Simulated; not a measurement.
# AlCl (aluminium monochloride): HF/pcseg-2 (sfX2C)

Aim: the energy change on altering one bond length of AlCl (aluminium monochloride) at HF/pcseg-2 (sfX2C), from 2 runs. 

The results are computed with an electronic-structure code.

6 further runs of the same task are left out: 1 that didn't finish, 5 set aside as unsound or not needed.

**Experimental background.**

For the free AlCl molecule, ultraviolet absorption in laser-ablated gas cooled by helium puts the A¹Π(v′=0) ← X¹Σ⁺(v=0) Q branch of Al³⁵Cl, a peak of overlapping lines, at 38237.4877 ± 0.0005 cm⁻¹ [1]. Laser-induced fluorescence in a cryogenic buffer-gas beam used the same Q transitions, at a nominal wavelength of 261.5 nm [2]. A Dunham fit to the absorption data, which cover only the 0–0 and 1–1 bands, gives a minimum-to-minimum energy Tₑ of 38253.22 ± 0.02 cm⁻¹ [1]. The Q-branch peak lies about 16 cm⁻¹ below this, chiefly because the zero-point energy is smaller in the A state.

For the A state, the fit gives harmonic frequencies ωₑ of 452.54 ± 0.05 cm⁻¹ (Al³⁵Cl) and 447.19 ± 0.05 cm⁻¹ (Al³⁷Cl) [1]; anharmonicity puts the fundamentals about 11 cm⁻¹ lower. The rotational constants Bₑ are 0.24535 ± 0.00002 and 0.23958 ± 0.00002 cm⁻¹, respectively [1]. The equilibrium bond length is reported as 2.1220 Å [1], but Bₑ implies a bond about 0.002 Å longer, so the third decimal is doubtful.

For the a³Π₁ state, two experimental Tₑ values quoted from earlier work are 24593.84 and 24855.46 cm⁻¹ [1]. Their difference is close to the zero-point energy of the triplet state, so the higher value may refer to its v=0 level, counted from the ground-state minimum, rather than to its own minimum. The same two experiments give a³Π₁–a³Π₀ splittings of 65.84 and 62.36 cm⁻¹, and a³Π₂–a³Π₁ splittings of 64.16 and 64.29 cm⁻¹ [1]; the spread is thus much larger for the lower interval.

Sources

[1] "Spectroscopy on the $A^1\Pi \leftarrow X^1\Sigma^+$ Transition of Buffer-Gas Cooled AlCl" (2021, arXiv:2105.01211)
[2] "Low Duty Cycle Pulsed UV Technique for Spectroscopy of Aluminum Monochloride" (2024, arXiv:2406.03483)

This is context; the session makes no direct comparison.

## (1) Starting point

AlCl: 2 atoms, total charge 0, spin state singlet. SMILES: `[Al][Cl]`. The bond length is the measured one.

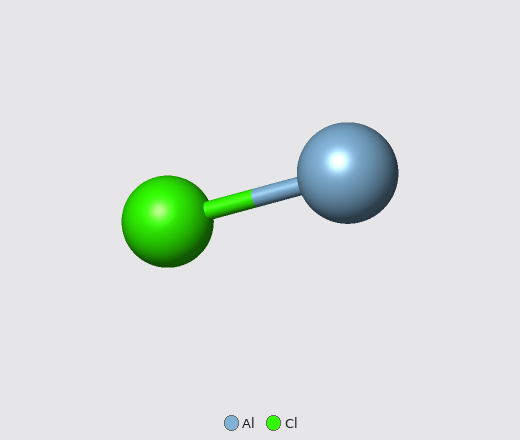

The structure, seen from a chosen angle (aluminium light blue, chlorine green).

## (2) A single-point energy at HF/pcseg-2 (sfX2C)

Contents of job.yaml:

```yaml
crystal:
  periodic: [false, false, false]
  atoms:
    - {symbol: Al, position_ang: [0.000000, 0.000000, 0.000000]}
    - {symbol: Cl, position_ang: [0.000000, 0.000000, 2.130113]}
basis:
  gaussian:
    orbitals: pcseg-2
hamiltonian:
  xc: hf
  pseudopotentials:
    relativity: scalar
```

Launch:

```bash
$ dft run job.yaml --threads 1 --pin off --max-ram 2610MiB --events-out events.jsonl --progress --plain --runs-dir runs
```

What it wrote:

```text
Warning: RAYON_NUM_THREADS=1 ignored (pool sized by the plan → 1); use --threads N
Functional definition: HF
  name "HF"
  exchange = exact_x
  correlation = 0
673 factors; their error is unknown
mean field evaluation 1: about -19132.6530 eV, gradient 1.3e1 eV
mean field evaluation 2: about -19133.2520 eV, gradient 6.6e0 eV
mean field evaluation 4: about -19133.3555 eV, gradient 2.8e-1 eV
mean field evaluation 8: about -19133.8207 eV, gradient 4.5e-2 eV
mean field -19133.82070213 eV, -703.1549414339 hartree, gradient 1.7e-5 eV, S^2 0.000000; 0 other end points of the search recorded, 0 dependent functions left out
reference -19133.82070213 eV, -703.1549414339 hartree; 15, 15 occupied and 53, 53 virtual orbitals, 673 factors
Total energy: -19133.82070213 eV, -703.1549414339 hartree
Relativity: scalar
```

It took 0.28 s on 1 thread of AMD EPYC 7R13 (Zen 3), shared host.

## (3) The distorted shape

Contents of job.yaml:

```yaml
crystal:
  periodic: [false, false, false]
  atoms:
    - {symbol: Al, position_ang: [0.046680, 0.017676, 0.036079]}
    - {symbol: Cl, position_ang: [-0.010735, -0.012920, 2.094839]}
basis:
  gaussian:
    orbitals: pcseg-2
hamiltonian:
  xc: hf
  pseudopotentials:
    relativity: scalar
```

Launch:

```bash
$ dft run job.yaml --threads 1 --pin off --max-ram 2610MiB --events-out events.jsonl --progress --plain --runs-dir runs
```

What it wrote:

```text
Warning: RAYON_NUM_THREADS=1 ignored (pool sized by the plan → 1); use --threads N
[... 4 set-up lines as earlier in the session ...]
673 factors; their error is unknown
mean field evaluation 1: about -19132.6855 eV, gradient 1.3e1 eV
mean field evaluation 2: about -19133.2218 eV, gradient 6.0e0 eV
mean field evaluation 4: about -19133.3094 eV, gradient 2.5e-1 eV
mean field evaluation 8: about -19133.7742 eV, gradient 4.3e-2 eV
mean field -19133.77425284 eV, -703.1532344538 hartree, gradient 1.7e-5 eV, S^2 0.000000; 0 other end points of the search recorded, 0 dependent functions left out
reference -19133.77425284 eV, -703.1532344538 hartree; 15, 15 occupied and 53, 53 virtual orbitals, 673 factors
Total energy: -19133.77425284 eV, -703.1532344538 hartree
Relativity: scalar
```

It took 0.26 s on 1 thread of AMD EPYC 7R13 (Zen 3), shared host.

## (4) Outcome

At HF/pcseg-2 (sfX2C):

```
                                                           quantity          value
                                          first shape: total energy  -703.15494 Eh
                                      distorted shape: total energy  -703.15323 Eh
energy change with the Al1–Cl2 bond shortened from 2.130 to 2.060 Å       0.046 eV
```

What this shows: With the Al1–Cl2 bond shortened from 2.130 to 2.060 Å the energy rises by 0.05 eV (4.5 kJ/mol). The first shape isn't relaxed at this level, so the change isn't measured from a minimum.
